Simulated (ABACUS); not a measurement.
**Run report: Ba, band-structure run**

- system: Ba (Im-3m, 1 atom in the cell)
- method: Kohn-Sham DFT of a periodic cell, LDA, GBRV ultrasoft 1.5 LDA, no spin polarisation (ABACUS 3.10.1)

The structure derives from an entry of the Crystallography Open Database. It belongs to a series of runs on one base structure; here: bands on the converged density.

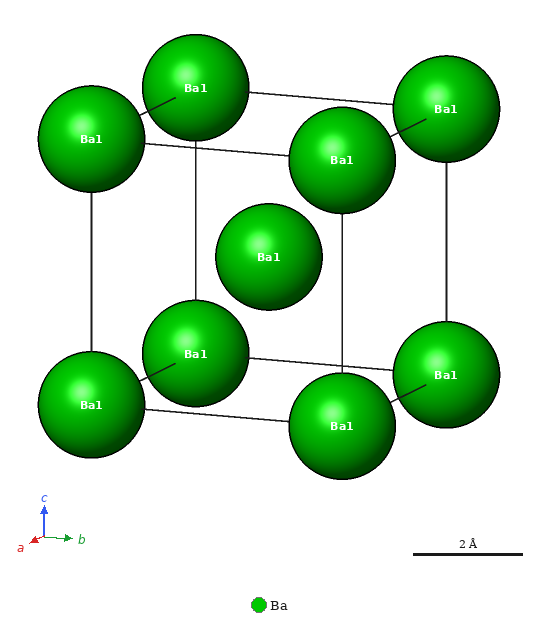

Figure 1. The structure as given in the input (spheres-only view of the cell 2 times as large as that of the calculation, set on its symmetry axes, seen slightly off an axis; atoms are numbered from 1 in the order of the input).

The input:
```
INPUT_PARAMETERS
suffix              Ba
calculation         nscf
basis_type          pw
pseudo_dir          ./
symmetry            -1
dft_functional      pz
ecutwfc             40.0
pseudo_rcut         10
nspin               1
nbands              15
ks_solver           dav
smearing_method     fd
smearing_sigma      0.00367493
scf_thr             1e-08
scf_nmax            100
mixing_type         broyden
mixing_beta         0.7
ecutrho             320.0
init_chg            file
pw_diag_thr         1e-07
out_band            1
kpar                4
```

File STRU:
```
ATOMIC_SPECIES
Ba 137.3270 ba_lda_v1.uspp.F.UPF

LATTICE_CONSTANT
1.8897261246

LATTICE_VECTORS
-2.5065000000 2.5065000000 2.5065000000
2.5065000000 -2.5065000000 2.5065000000
2.5065000000 2.5065000000 -2.5065000000

ATOMIC_POSITIONS
Direct

Ba
0.0
1
0.0000000000 0.0000000000 0.0000000000 1 1 1
```

File KPT:
```
K_POINTS
8
Line
0.00000000 0.00000000 0.00000000 10 // G
0.50000000 -0.50000000 0.50000000 10 // H
0.00000000 0.00000000 0.50000000 10 // N
0.00000000 0.00000000 0.00000000 10 // G
0.25000000 0.25000000 0.25000000 10 // P
0.50000000 -0.50000000 0.50000000 1 // H
0.25000000 0.25000000 0.25000000 10 // P
0.00000000 0.00000000 0.50000000 1 // N
```

Run on 4 threads of Intel Xeon (Granite Rapids), 16 GiB of memory available, shared host.

Launch command:
```bash
OMP_NUM_THREADS=1 mpirun -np 4 abacus > log
```

The program's output:
```
ABACUS v3.10.1

               Atomic-orbital Based Ab-initio Computation at UStc

 ------------------------------------------------------------------------------------

 READING GENERAL INFORMATION
                           global_out_dir = OUT.Ba/
                           global_in_card = INPUT
                               pseudo_dir = ./
                              orbital_dir =
                                    DSIZE = 4
                                    GSIZE = 1

 READING UNITCELL INFORMATION
                                    ntype = 1
                  lattice constant (Bohr) = 1.88973
              lattice constant (Angstrom) = 1

 READING ATOM TYPE 1
                               atom label = Ba
                      L=0, number of zeta = 1
                      L=1, number of zeta = 1
                      L=2, number of zeta = 1
             number of atom for this type = 1

                        TOTAL ATOM NUMBER = 1
DIRECT COORDINATES
    atom                   x                   y                   z     mag                  vx                  vy                  vz
taud_Ba1            0.0000000000        0.0000000000        0.0000000000  0.0000        0.0000000000        0.0000000000        0.0000000000

                          Volume (Bohr^3) = 425.069
                             Volume (A^3) = 62.9887

 Lattice vectors: (Cartesian coordinate: in unit of a_0)
              -2.5065             +2.5065             +2.5065
              +2.5065             -2.5065             +2.5065
              +2.5065             +2.5065             -2.5065
 Reciprocal vectors: (Cartesian coordinate: in unit of 2 pi/a_0)
                   +0           +0.199481           +0.199481
            +0.199481                  +0           +0.199481
            +0.199481           +0.199481                  +0
 The esolver type has been set to : ksdft_pw

                PAO radial cut off (Bohr) = 10

 Read in pseudopotential file is ba_lda_v1.uspp.F.UPF
                     pseudopotential type = US
          exchange-correlation functional = PZ
                 nonlocal core correction = 1
                        valence electrons = 10
                                     lmax = 3
                           number of zeta = 5
                     number of projectors = 7
                           L of projector = 0
                           L of projector = 0
                           L of projector = 1
                           L of projector = 1
                           L of projector = 2
                           L of projector = 2
                           L of projector = 3
     initial pseudo atomic orbital number = 13

 SETUP THE ELECTRONS NUMBER
            electron number of element Ba = 10
      total electron number of element Ba = 10
            AUTOSET number of electrons:  = 10
                           occupied bands = 5
                                   NBANDS = 15
                                   NLOCAL = 9

%%%%%%%%%%%%%%%%%%%%%%%%%%%%%%%%%%%%%%%%%%%%%%%%%%%%%%%%%%%%%%%%%%%%%%%%%%%%%%%%%%%%%%%%%%%%%%%%%%%%%%%%%%
 Warning: the number of valence electrons in pseudopotential > 2 for Ba: [Xe] 6s2
 Pseudopotentials with additional electrons can yield (more) accurate outcomes, but may be less efficient.
 If you're confident that your chosen pseudopotential is appropriate, you can safely ignore this warning.
%%%%%%%%%%%%%%%%%%%%%%%%%%%%%%%%%%%%%%%%%%%%%%%%%%%%%%%%%%%%%%%%%%%%%%%%%%%%%%%%%%%%%%%%%%%%%%%%%%%%%%%%%%

 SETUP THE PLANE WAVE BASIS
 energy cutoff for charge/potential (unit:Ry) = 160
            fft grid for charge/potential = [ 36, 36, 36 ]
                        fft grid division = [ 1, 1, 1 ]
        big fft grid for charge/potential = [ 48, 48, 48 ]
                                     nbxx = 110592
                                     nrxx = 46656

 SETUP PLANE WAVES FOR CHARGE/POTENTIAL
                    number of plane waves = 14579
                         number of sticks = 809

 PARALLEL PW FOR CHARGE/POTENTIAL
     PROC   COLUMNS(POT)             PW
        1            809          14579
 --------------- sum -------------------
        1            809          14579
                            number of |g| = 169
                                  max |g| = 14.405
                                  min |g| = 0

 energy cutoff for dense charge/potential (unit:Ry) = 320
      fft grid for dense charge/potential = [ 48, 48, 48 ]
                                     nrxx = 110592

 SETUP PLANE WAVES FOR dense CHARGE/POTENTIAL
                    number of plane waves = 41091
                         number of sticks = 1621

 PARALLEL PW FOR dense CHARGE/POTENTIAL
     PROC   COLUMNS(POT)             PW
        1           1621          41091
 --------------- sum -------------------
        1           1621          41091
                            number of |g| = 336
                                  max |g| = 28.8896
                                  min |g| = 0

----------- Double Check Mixing Parameters Begin ------------
mixing_type: broyden
mixing_beta: 0.7
mixing_gg0: 1
mixing_gg0_min: 0.1
mixing_ndim: 8
----------- Double Check Mixing Parameters End ------------

 SETUP K-POINTS
                                    nspin = 1
                                   nkstot = 62
K-POINTS DIRECT COORDINATES
 KPOINTS    DIRECT_X    DIRECT_Y    DIRECT_Z  WEIGHT
       1  0.00000000  0.00000000  0.00000000  1.0000
       2  0.05000000 -0.05000000  0.05000000  1.0000
       3  0.10000000 -0.10000000  0.10000000  1.0000
       4  0.15000000 -0.15000000  0.15000000  1.0000
       5  0.20000000 -0.20000000  0.20000000  1.0000
       6  0.25000000 -0.25000000  0.25000000  1.0000
       7  0.30000000 -0.30000000  0.30000000  1.0000
       8  0.35000000 -0.35000000  0.35000000  1.0000
       9  0.40000000 -0.40000000  0.40000000  1.0000
      10  0.45000000 -0.45000000  0.45000000  1.0000
      11  0.50000000 -0.50000000  0.50000000  1.0000
      12  0.45000000 -0.45000000  0.50000000  1.0000
      13  0.40000000 -0.40000000  0.50000000  1.0000
      14  0.35000000 -0.35000000  0.50000000  1.0000
      15  0.30000000 -0.30000000  0.50000000  1.0000
      16  0.25000000 -0.25000000  0.50000000  1.0000
      17  0.20000000 -0.20000000  0.50000000  1.0000
      18  0.15000000 -0.15000000  0.50000000  1.0000
      19  0.10000000 -0.10000000  0.50000000  1.0000
      20  0.05000000 -0.05000000  0.50000000  1.0000
      21  0.00000000  0.00000000  0.50000000  1.0000
      22  0.00000000  0.00000000  0.45000000  1.0000
      23  0.00000000  0.00000000  0.40000000  1.0000
      24  0.00000000  0.00000000  0.35000000  1.0000
      25  0.00000000  0.00000000  0.30000000  1.0000
      26  0.00000000  0.00000000  0.25000000  1.0000
      27  0.00000000  0.00000000  0.20000000  1.0000
      28  0.00000000  0.00000000  0.15000000  1.0000
      29  0.00000000  0.00000000  0.10000000  1.0000
      30  0.00000000  0.00000000  0.05000000  1.0000
[... 32 further k points ...]

           k-point number in this process = 16
       minimum distributed K point number = 15

[... K-POINTS CARTESIAN COORDINATES: 16 rows ...]

[... K-POINTS DIRECT COORDINATES: 16 rows ...]

 SETUP PLANE WAVES FOR WAVE FUNCTIONS
     energy cutoff for wavefunc (unit:Ry) = 40
              fft grid for wave functions = [ 36, 36, 36 ]
                    number of plane waves = 2491
                         number of sticks = 249

 PARALLEL PW FOR WAVE FUNCTIONS
     PROC   COLUMNS(POT)             PW
        1            249           2491
 --------------- sum -------------------
        1            249           2491

 SETUP NONLOCAL PSEUDOPOTENTIALS IN PLANE WAVE BASIS
 Ba non-local projectors:
 projector 1 L=0
 projector 2 L=0
 projector 3 L=1
 projector 4 L=1
 projector 5 L=2
 projector 6 L=2
 projector 7 L=3
      TOTAL NUMBER OF NONLOCAL PROJECTORS = 25

 Init Non-Local PseudoPotential table :
 Init Non-Local-Pseudopotential done.

                                     npwx = 1865

 Make real space PAO into reciprocal space.
       max mesh points in Pseudopotential = 729
     dq(describe PAO in reciprocal space) = 0.01
                                    max q = 763

 number of pseudo atomic orbitals for Ba is 5
WARNING: norm of atomic wavefunction # 3 of atomic type Ba is 0.998305, renormalized
WARNING: norm of atomic wavefunction # 4 of atomic type Ba is 0.996817, renormalized
WARNING: norm of atomic wavefunction # 5 of atomic type Ba is 0.965494, renormalized

 -------------------------------------------
 NONSELF-CONSISTENT
 -------------------------------------------
                                 init_chg = file
 try to read charge from file
 Read in the charge density: OUT.Ba//Ba-CHARGE-DENSITY.restart

 PW ALGORITHM --------------- ION=   1  ELEC=   1--------------------------------
 k(1/62) Iter steps (avg)=15 threshold=1e-07
 k(2/62) Iter steps (avg)=17 threshold=1e-07
 k(3/62) Iter steps (avg)=20 threshold=1e-07
 k(4/62) Iter steps (avg)=16 threshold=1e-07
 k(5/62) Iter steps (avg)=17 threshold=1e-07
 k(6/62) Iter steps (avg)=20 threshold=1e-07
 k(7/62) Iter steps (avg)=21 threshold=1e-07
 k(8/62) Iter steps (avg)=23 threshold=1e-07
 k(9/62) Iter steps (avg)=18 threshold=1e-07
 k(10/62) Iter steps (avg)=26 threshold=1e-07
 k(11/62) Iter steps (avg)=15 threshold=1e-07
 k(12/62) Iter steps (avg)=53 threshold=1e-07
 k(13/62) Iter steps (avg)=25 threshold=1e-07
 k(14/62) Iter steps (avg)=32 threshold=1e-07
 k(15/62) Iter steps (avg)=16 threshold=1e-07
 k(16/62) Iter steps (avg)=29 threshold=1e-07
[... levels at 16 k points of this process ...]

 Density error is 0.00000000000
                          Error Threshold = 1.00000000000e-07
----------------------------------------------------------
     Energy           Rydberg                 eV
----------------------------------------------------------
 E_KohnSham     -70.3718670415       -957.4583706623
 E_KS(sigma->0) -70.3715738701       -957.4543818618
 E_Harris       -70.3718670415       -957.4583706623
 E_band         -6.3968055884        -87.0330050000
 E_one_elec     -12.9461724138       -176.1417121185
 E_Hartree      8.5786033182         116.7178860092
 E_xc           -27.5876053462       -375.3486268838
 E_Ewald        -38.4161062570       -522.6779400682
 E_entropy(-TS) -0.0005863426        -0.0079776010
 E_descf        0.0000000000         0.0000000000
 E_exx          0.0000000000         0.0000000000
 E_Fermi        0.4180383756         5.6877038913
----------------------------------------------------------

 charge density convergence is achieved
 final etot is -957.45837066 eV
 EFERMI = 5.6877038913 eV

 STATE ENERGY(eV) AND OCCUPATIONS    NSPIN == 1
 1/16 kpoint (Cartesian) = 0.0000 0.0000 0.0000 (1865 pws)
       1       -23.2577      0.0322581
       2       -8.14074      0.0322581
       3       -8.14074      0.0322581
       4       -8.14074      0.0322581
       5        2.89478      0.0322581
       6        7.42778    2.48051e-17
       7        7.42778    2.48051e-17
       8        7.42778    2.48051e-17
       9        8.88183    5.81889e-30
      10        8.88183    5.81889e-30
      11        10.7357    4.59552e-46
      12        10.7357    4.59550e-46
      13        10.7357    4.59541e-46
      14        12.5476    8.39398e-62
      15        12.5476    8.39396e-62

 2/16 kpoint (Cartesian) = 0.0000 0.019948 0.0000 (1829 pws)
       1       -23.2556      0.0322581
       2       -8.15766      0.0322581
       3       -8.14831      0.0322581
       4       -8.14831      0.0322581
       5        2.98977      0.0322581
       6        7.39439    4.83698e-17
       7        7.39439    4.83698e-17
       8        7.47126    1.03966e-17
       9        8.62713    9.48655e-28
      10        8.94615    1.60750e-30
      11        10.8495    4.71924e-47
      12        10.8495    4.71924e-47
      13        10.9514    6.15013e-48
      14        12.4666    4.24108e-61
      15        12.5527    7.58398e-62

 3/16 kpoint (Cartesian) = 0.0000 0.039896 0.0000 (1825 pws)
       1       -23.2496      0.0322581
       2       -8.20410      0.0322581
       3       -8.17053      0.0322581
       4       -8.17053      0.0322581
       5        3.26445      0.0322581
       6        7.32499    1.93796e-16
       7        7.32499    1.93795e-16
       8        7.60069    7.81016e-19
       9        8.08552    4.80292e-23
      10        9.12671    4.34282e-32
      11        11.1473    1.22278e-49
      12        11.1473    1.22278e-49
      13        11.3741    1.30858e-51
      14        12.1998    8.81827e-59
      15        12.5665    5.75766e-62

 4/16 kpoint (Cartesian) = 0.0000 0.059844 0.0000 (1825 pws)
       1       -23.2404      0.0322581
       2       -8.26799      0.0322581
       3       -8.20550      0.0322581
       4       -8.20550      0.0322581
       5        3.68901      0.0322581
       6        7.28107    4.66523e-16
       7        7.28107    4.66523e-16
       8        7.48217    8.35713e-18
       9        7.81296    1.11915e-20
      10        9.36582    3.63829e-34
      11        11.5328    5.47917e-53
      12        11.5328    5.47916e-53
      13        11.7413    8.46201e-55
      14        11.7811    3.82086e-55
      15        12.5844    4.02222e-62

 5/16 kpoint (Cartesian) = 0.0000 0.079793 0.0000 (1797 pws)
       1       -23.2292      0.0322581
       2       -8.33482      0.0322581
       3       -8.25004      0.0322581
       4       -8.25004      0.0322581
       5        4.21451      0.0322581
       6        6.90297    8.97342e-13
       7        7.31390    2.41918e-16
       8        7.31390    2.41918e-16
       9        8.10252    3.41839e-23
      10        9.46631    4.87601e-35
      11        11.3343    2.90211e-51
      12        11.9115    2.81298e-56
      13        11.9115    2.81298e-56
      14        12.1043    5.95526e-58
      15        12.5977    3.08631e-62

 6/16 kpoint (Cartesian) = 0.0000 0.099741 0.0000 (1794 pws)
       1       -23.2172      0.0322581
       2       -8.39226      0.0322581
       3       -8.30011      0.0322581
       4       -8.30011      0.0322581
       5        4.76546      0.0322581
       6        6.38412    2.88141e-08
       7        7.45432    1.45881e-17
       8        7.45432    1.45881e-17
       9        8.46072    2.64540e-26
      10        9.16197    2.14555e-32
      11        11.4182    5.42682e-52
      12        12.2220    5.65397e-59
      13        12.2220    5.65387e-59
      14        12.3397    5.37671e-60
      15        12.5886    3.69822e-62

[... levels at 10 further k points ...]

 --------------------------------------------
 !FINAL_ETOT_IS -957.4583706623076 eV
 --------------------------------------------

 Output bands in file: OUT.Ba/BANDS_1.dat
```

Standard output:
```
ABACUS v3.10.1

               Atomic-orbital Based Ab-initio Computation at UStc

%%%%%%%%%%%%%%%%%%%%%%%%%%%%%%%%%%%%%%%%%%%%%%%%%%%%%%%%%%%%%%%%%%%%%%%%%%%%%%%%%%%%%%%%%%%%%%%%%%%%%%%%%
 Warning: the number of valence electrons in pseudopotential > 2 for Ba: [Xe] 6s2
 Pseudopotentials with additional electrons can yield (more) accurate outcomes, but may be less efficient.
 If you're confident that your chosen pseudopotential is appropriate, you can safely ignore this warning.
%%%%%%%%%%%%%%%%%%%%%%%%%%%%%%%%%%%%%%%%%%%%%%%%%%%%%%%%%%%%%%%%%%%%%%%%%%%%%%%%%%%%%%%%%%%%%%%%%%%%%%%%%

 UNIFORM GRID DIM        : 36 * 36 * 36
 UNIFORM GRID DIM(BIG)   : 48 * 48 * 48
 UNIFORM GRID DIM(DENSE) : 48 * 48 * 48
 ---------------------------------------------------------
 ---------------------------------------------------------
 SPIN    KPOINTS         PROCESSORS  THREADS
 1       62              4           4
 ---------------------------------------------------------
 Use plane wave basis
 ---------------------------------------------------------
 ELEMENT NATOM       XC
 Ba      1
 ---------------------------------------------------------
 Initial plane wave basis and FFT box
 ---------------------------------------------------------
 -------------------------------------------
 NONSELF-CONSISTENT :
 -------------------------------------------
 START CHARGE      : file
 ITER       ETOT/eV          EDIFF/eV         DRHO     TIME/s
 DA1     -9.57458371e+02   0.00000000e+00   0.0000e+00   3.26
```

Results in brief:

```tsv
quantity	value
outcome	converged
space group (tolerance 0.01 Å)	Im-3m (229)
electrons treated	10
Fermi energy of the self-consistent step	5.683 eV
wall time	7.3 s (CPU time 29 s)
peak memory	1.2 GiB
```
